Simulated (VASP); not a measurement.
# Structure of LaMg₂

LaMg₂, cubic, space group Fd3̄m (No. 227); a = 8.679 Å. This is the relaxed structure, by PBEsol in VASP.

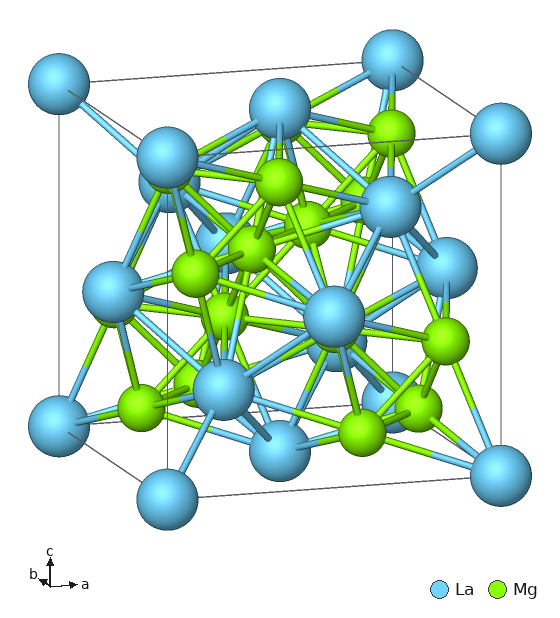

The frame is the conventional cell.

Each La has four La neighbours, 3.76 Å away, at the corners of a regular tetrahedron. Around each Mg lie six La and six Mg, at the corners of a distorted icosahedron, six at 3.07 Å and six at 3.60 Å.

The conventional cell holds 8 formula units in 653.7 Å³, which makes a density of 3.81 g/cm³. The relaxed cell's volume is 4.4 % smaller than the measured one.

Cost of the run (VASP, cell relaxation, PBEsol, LaMg2, 6 atoms, k-mesh 5×5×5, cutoff 520 eV): 2.3 min of wall time on 2 MPI ranks of Intel Xeon Platinum 8259CL at 2.50GHz (Skylake/Cascade Lake), shared host.
